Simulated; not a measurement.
# Charge states of Rb_Al in AlP

Rb on an Al site (Rb_Al) in AlP (F4̄3m), in a supercell of 54 atoms. The energies are r²SCAN results of an electronic-structure code. Formation energies are given with chemical potentials of the pure elements. For Al that is the Al-rich limit. Other conditions shift all charge states alike, by an amount that depends on the compounds of Rb too. The solid line is the lowest formation energy, dotted lines continue each charge state, and the slope is the charge.

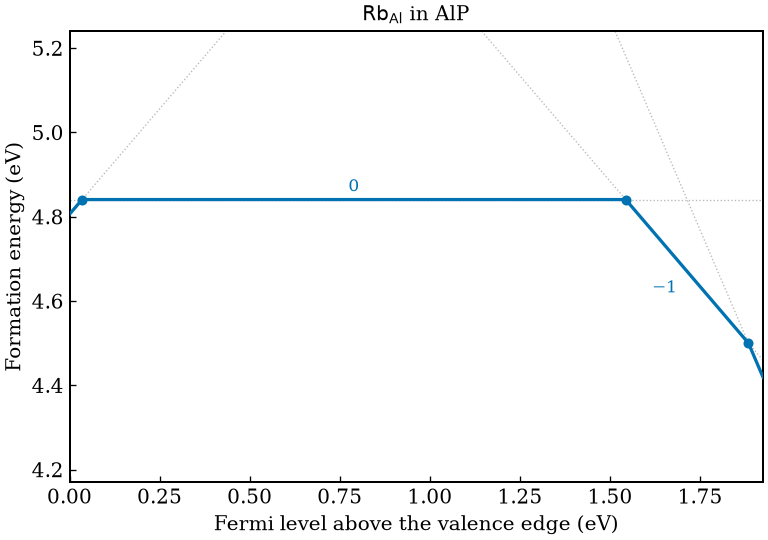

**Which charge state is the lowest with the Fermi level 1.2 eV above the valence edge, and what does the defect cost there?** 0, at 4.84 eV.

**Where is the level ε(−1/−2)?** 1.88 eV above the valence edge, which is 0.04 eV below the conduction edge.

**Does it act as a donor or an acceptor when the Fermi level is in the middle of the gap?** Neither: it is neutral there.

Levels within about 0.2 eV of a band edge can't be told from shallow ones in a cell of 54 atoms. Charge states from +1 to −2 were run. Charged states carry corrections for the periodic images and the potential's zero, of up to 0.43 eV. The gap is 1.92 eV in r²SCAN, as a rule still less than the measured one. The chemical potential of Rb is that of the pure element; where a compound with the host's elements holds it more firmly, the true limit is lower, which raises all these energies alike and leaves the levels alone.

Values given without a source come from calculations.

Measured cost of this study's runs, whether or not they are used above, all on 4 threads of Intel Xeon at 2.80GHz (Skylake/Cascade Lake), shared host:

| run | level | formula | atoms | charge | k-mesh | cutoff | runs | wall time |
| --- | --- | --- | --- | --- | --- | --- | --- | --- |
| relaxation of atoms | r2SCAN | RbAl26P27 | 54 | -2 to 0 | 2×2×2 | 500 eV | 2 | 8 to 8.5 min each |
| relaxation of atoms | r2SCAN, spin-polarised | RbAl26P27 | 54 | -2 to +1 | 2×2×2 | 500 eV | 4 | 6.2 to 15 min each |
| relaxation of atoms | r2SCAN | AlP | 2 | 0 | 6×6×6 | 500 eV | 1 | 1.4 s |
| SCF, from a saved state | r2SCAN | RbAl26P27 | 54 | -2 to 0 | 2×2×2 | 500 eV | 4 | 24 to 41 s each |
| SCF and fields at the nuclei, from a saved state | r2SCAN, spin-polarised | RbAl26P27 | 54 | -2 to +1 | 2×2×2 | 500 eV | 4 | 53 to 59 s each |
| SCF and bands | r2SCAN | AlP | 2 | 0 | 6×6×6 | 500 eV | 1 | 2 s |
| place-levels (post-processing) | r2SCAN | RbAl26P27 | 54 | 0 | – | – | 1 | 0.46 s |

Each time is that of one step. Some steps read the files of earlier runs, which need not all be listed here.
